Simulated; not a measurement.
# C₂H₇BCl₂O: single points with varied inputs

How do the results and run time of C₂H₇BCl₂O respond when the settings are drawn wide?

Program: an electronic-structure code, Gaussian basis. Level of theory: the settings change from run to run. These are calculated values, not measurements.

## (1) The molecule

The geometry comes from an earlier relaxation with PBE0-D4 in a triple-zeta def2 set; it is a stationary point, not always the lowest conformer.

SMILES `C[OH+][B-](C)(Cl)Cl`, 13 atoms, charge 0, spin multiplicity 1.

Atoms are counted from 1 here; the program's logs count them from 0.

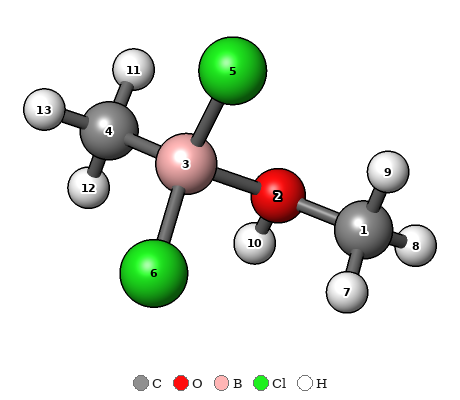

The structure; carbon grey, oxygen red, boron pink, chlorine green, hydrogen white; atoms are numbered from 1 in the order of the file.

## (2) BHLYP/def2-SVPD

This run has multiplicity 3, restricted open-shell orbitals, D3(BJ) with three-body dispersion.

Contents of in.yaml:

```yaml
crystal:
  periodic: [false, false, false]
  atoms:
    - {symbol: C, position_ang: [-0.680065, 1.840840, -0.316254]}
    - {symbol: O, position_ang: [-0.407561, 0.442149, -0.559592]}
    - {symbol: B, position_ang: [0.306572, -0.463214, 0.603790]}
    - {symbol: C, position_ang: [0.420906, -1.907041, -0.026195]}
    - {symbol: Cl, position_ang: [-0.815033, -0.314062, 2.034460]}
    - {symbol: Cl, position_ang: [1.933681, 0.367592, 0.880050]}
    - {symbol: H, position_ang: [0.248506, 2.363284, -0.089869]}
    - {symbol: H, position_ang: [-1.167211, 2.242617, -1.202704]}
    - {symbol: H, position_ang: [-1.349274, 1.869608, 0.537921]}
    - {symbol: H, position_ang: [0.151397, 0.349158, -1.342443]}
    - {symbol: H, position_ang: [-0.561662, -2.328330, -0.254277]}
    - {symbol: H, position_ang: [1.030280, -1.922884, -0.936883]}
    - {symbol: H, position_ang: [0.909862, -2.574320, 0.686797]}
basis:
  gaussian: {orbitals: def2-SVPD}
magnetization: {spin_polarized: false, initial_magnetization: 2}
hamiltonian: {xc: {name: BHLYP}, dispersion: d3bjatm}
output: {forces: true}
```

Started as:

```
$ dft run in.yaml --threads 4 --pin off --events-out ev --progress --plain --max-ram 11315MiB
```

What it wrote, cut to the lines that bear on the results:

```text
Functional definition: BHLYP
  name "BHLYP"
  cite "Becke, J. Chem. Phys. 98, 1372 (1993) doi:10.1063/1.464304"
  cite "Becke, Phys. Rev. A 38, 3098 (1988) doi:10.1103/PhysRevA.38.3098"
  cite "Lee, Yang & Parr, Phys. Rev. B 37, 785 (1988) doi:10.1103/PhysRevB.37.785"
[...]
1867 factors; integrals over basis functions are off by at most 1.1e-3 eV
[...]
mean field -29938.52689674 eV, -1100.2205703926 hartree, gradient 7.0e-6 eV, S^2 2.000000; 8 other end points of the search recorded, 0 dependent functions left out
[...]
reference -29938.52708873 eV, -1100.2205774484 hartree; 34, 32 occupied and 159, 161 virtual orbitals, 1867 factors
Total energy: -29938.99151273 eV, -1100.2376447154 hartree
Atom 0 at    -0.680065     1.840840    -0.316254 Å, force    -0.413414    -0.057583     0.245783 eV/Å
Atom 1 at    -0.407561     0.442149    -0.559592 Å, force    -0.111286    -0.278092     2.950971 eV/Å
Atom 2 at     0.306572    -0.463214     0.603790 Å, force    -2.584086     0.915163    -2.109158 eV/Å
Atom 3 at     0.420906    -1.907041    -0.026195 Å, force     1.227706    -0.797738     0.077199 eV/Å
Atom 4 at    -0.815033    -0.314062     2.034460 Å, force     0.655766     0.017385     0.361088 eV/Å
Atom 5 at     1.933681     0.367592     0.880050 Å, force     0.307143    -0.233589     0.584959 eV/Å
Atom 6 at     0.248506     2.363284    -0.089869 Å, force     0.000142     0.055462    -0.193246 eV/Å
Atom 7 at    -1.167211     2.242617    -1.202704 Å, force     0.172567    -0.070158    -0.002795 eV/Å
Atom 8 at    -1.349274     1.869608     0.537921 Å, force    -0.015147     0.042012    -0.073374 eV/Å
Atom 9 at     0.151397     0.349158    -1.342443 Å, force     1.121686    -0.138365    -2.163299 eV/Å
Atom 10 at    -0.561662    -2.328330    -0.254277 Å, force    -0.200854     0.475478     0.105038 eV/Å
Atom 11 at     1.030280    -1.922884    -0.936883 Å, force    -0.185165     0.136701     0.060925 eV/Å
Atom 12 at     0.909862    -2.574320     0.686797 Å, force     0.024941    -0.066678     0.155909 eV/Å
Dipole moment:    -0.045723     0.189602     0.663597 e Å
```

Run time: 38 s. Hardware: 4 threads of Arm Neoverse V1, shared host; peak memory 0.88 GiB.

Largest force 3.459 eV/Å, dipole 3.32 D.

## (3) B97/x2c-TZVPPall

Set apart from the defaults: atoms shaken by 0.08 Å, finite nuclei.

Contents of in.yaml:

```yaml
crystal:
  periodic: [false, false, false]
  atoms:
    - {symbol: C, position_ang: [-0.689166, 1.900961, -0.294761]}
    - {symbol: O, position_ang: [-0.411878, 0.422948, -0.541809]}
    - {symbol: B, position_ang: [0.233273, -0.538481, 0.501221]}
    - {symbol: C, position_ang: [0.355300, -1.932660, 0.075915]}
    - {symbol: Cl, position_ang: [-0.950503, -0.445116, 2.002771]}
    - {symbol: Cl, position_ang: [1.938564, 0.358678, 0.876781]}
    - {symbol: H, position_ang: [0.188540, 2.401534, 0.032475]}
    - {symbol: H, position_ang: [-1.138608, 2.218778, -1.412842]}
    - {symbol: H, position_ang: [-1.474772, 1.923948, 0.470429]}
    - {symbol: H, position_ang: [0.218318, 0.331287, -1.286706]}
    - {symbol: H, position_ang: [-0.705570, -2.399688, -0.293515]}
    - {symbol: H, position_ang: [0.955729, -1.986946, -0.918679]}
    - {symbol: H, position_ang: [0.949855, -2.596744, 0.624877]}
basis:
  gaussian: {orbitals: x2c-TZVPPall, nuclear_model: gaussian}
hamiltonian: {xc: {name: B97}}
output: {forces: true}
```

Launched as before.

What it wrote, cut to the lines that bear on the results:

```text
Functional definition: B97
  name "B97"
  cite "Becke, J. Chem. Phys. 107, 8554 (1997) doi:10.1063/1.475007"
[...]
      + integral(e_c_pw_opposite_spin*poly(b97_u_opposite, cos0, cos1, cos2))
1688 factors; their error is unknown
[...]
mean field -30035.78219908 eV, -1103.7946368317 hartree, gradient 1.6e-5 eV, S^2 0.000000; 0 other end points of the search recorded, 0 dependent functions left out
[...]
reference -30035.78222688 eV, -1103.7946378533 hartree; 33, 33 occupied and 273, 273 virtual orbitals, 1688 factors
Total energy: -30035.78222688 eV, -1103.7946378533 hartree
Relativity: scalar
Atom 0 at    -0.689166     1.900961    -0.294761 Å, force    -2.344079    -0.985456    -3.233431 eV/Å
Atom 1 at    -0.411878     0.422948    -0.541809 Å, force     0.373416     0.503365    -0.714522 eV/Å
Atom 2 at     0.233273    -0.538481     0.501221 Å, force    -0.147900     3.288495     3.397691 eV/Å
Atom 3 at     0.355300    -1.932660     0.075915 Å, force    -1.495043    -3.016731    -5.834438 eV/Å
Atom 4 at    -0.950503    -0.445116     2.002771 Å, force     0.380097     0.347708    -0.329770 eV/Å
Atom 5 at     1.938564     0.358678     0.876781 Å, force    -0.677029    -0.471341    -0.150365 eV/Å
Atom 6 at     0.188540     2.401534     0.032475 Å, force     0.857156     0.322792    -0.027098 eV/Å
Atom 7 at    -1.138608     2.218778    -1.412842 Å, force     1.338163    -0.417722     3.265835 eV/Å
Atom 8 at    -1.474772     1.923948     0.470429 Å, force     0.238432    -0.119271    -0.357147 eV/Å
Atom 9 at     0.218318     0.331287    -1.286706 Å, force    -0.494936     0.390521     0.198400 eV/Å
Atom 10 at    -0.705570    -2.399688    -0.293515 Å, force     2.398246     0.835615     1.328849 eV/Å
Atom 11 at     0.955729    -1.986946    -0.918679 Å, force    -0.730277     0.267656     0.978097 eV/Å
Atom 12 at     0.949855    -2.596744     0.624877 Å, force     0.303752    -0.945631     1.477901 eV/Å
Dipole moment:    -0.315201     0.513692    -1.029767 e Å
```

Wall time 17 s (4 threads of Arm Neoverse V1, shared host); peak memory 1.2 GiB.

Largest force 6.736 eV/Å, dipole 5.73 D.

## (4) wB97X/def2-TZVPD

Contents of in.yaml:

```yaml
crystal:
  periodic: [false, false, false]
  atoms:
    - {symbol: C, position_ang: [-0.680065, 1.840840, -0.316254]}
    - {symbol: O, position_ang: [-0.407561, 0.442149, -0.559592]}
    - {symbol: B, position_ang: [0.306572, -0.463214, 0.603790]}
    - {symbol: C, position_ang: [0.420906, -1.907041, -0.026195]}
    - {symbol: Cl, position_ang: [-0.815033, -0.314062, 2.034460]}
    - {symbol: Cl, position_ang: [1.933681, 0.367592, 0.880050]}
    - {symbol: H, position_ang: [0.248506, 2.363284, -0.089869]}
    - {symbol: H, position_ang: [-1.167211, 2.242617, -1.202704]}
    - {symbol: H, position_ang: [-1.349274, 1.869608, 0.537921]}
    - {symbol: H, position_ang: [0.151397, 0.349158, -1.342443]}
    - {symbol: H, position_ang: [-0.561662, -2.328330, -0.254277]}
    - {symbol: H, position_ang: [1.030280, -1.922884, -0.936883]}
    - {symbol: H, position_ang: [0.909862, -2.574320, 0.686797]}
basis:
  gaussian: {orbitals: def2-TZVPD}
hamiltonian: {xc: {name: wB97X}}
```

The command is unchanged.

What it wrote, cut to the lines that bear on the results:

```text
Functional definition: wB97X
  name "wB97X"
  cite "Chai & Head-Gordon, J. Chem. Phys. 128, 084106 (2008) doi:10.1063/1.2834918"
  cite "Becke, J. Chem. Phys. 107, 8554 (1997) doi:10.1063/1.475007"
[...]
  # The coefficients of nought are those of the uniform gas.
[...]
      + exact_x_lr(omega)
[...]
      + integral(e_c_pw_opposite_spin*poly(b97_u_opposite, 1, cos1, cos2, cos3, cos4))
1632 factors; their error is unknown
560 factors; integrals over basis functions are off by at most 3.0e-5 eV
[...]
mean field -29960.96313490 eV, -1101.0450869373 hartree, gradient 3.1e-5 eV, S^2 0.000000; 0 other end points of the search recorded, 0 dependent functions left out
reference -29960.96307494 eV, -1101.0450847339 hartree; 33, 33 occupied and 273, 273 virtual orbitals, 1632 factors
Total energy: -29960.96307494 eV, -1101.0450847339 hartree
```

It took 20 s on 4 threads of Arm Neoverse V1, shared host; peak memory 1.1 GiB.

## (5) RPA/ANO-RCC-VTZP

Options: multiplicity 3.

in.yaml, as its differences from that of step 4:

```diff
@@ -17,3 +17,5 @@
 basis:
-  gaussian: {orbitals: def2-TZVPD}
-hamiltonian: {xc: {name: wB97X}}
+  gaussian: {orbitals: ANO-RCC-VTZP}
+magnetization: {spin_polarized: true, initial_magnetization: 2}
+hamiltonian: {xc: {name: HF}}
+correlation: {method: rpa}
```

Launched as before.

What it wrote, cut to the lines that bear on the results:

```text
Functional definition: HF
  name "HF"
  cite "Fock, Z. Phys. 61, 126 (1930) doi:10.1007/BF01340294"
  parent pbe
[...]
1680 factors; integrals over basis functions are off by at most 1.0e-3 eV
[...]
mean field -29965.91438908 eV, -1101.2270421725 hartree, gradient 4.0e-6 eV, S^2 2.012429; 13 other end points of the search recorded, 0 dependent functions left out
14 core orbitals not correlated: weight in the atoms' cores, before any rotation towards them, 1.000 or more for the frozen orbitals, at most 0.000 for the correlated occupied ones
reference -29965.91438908 eV, -1101.2270421725 hartree; 20, 18 occupied and 252, 254 virtual orbitals, 1680 factors
Total energy: -30001.15958185 eV, -1102.5222791167 hartree
Relativity: scalar
```

Wall time 1.9 min (4 threads of Arm Neoverse V1, shared host); peak memory 1.3 GiB.

⟨S²⟩ 2.012.

[end of part 1 of 2]
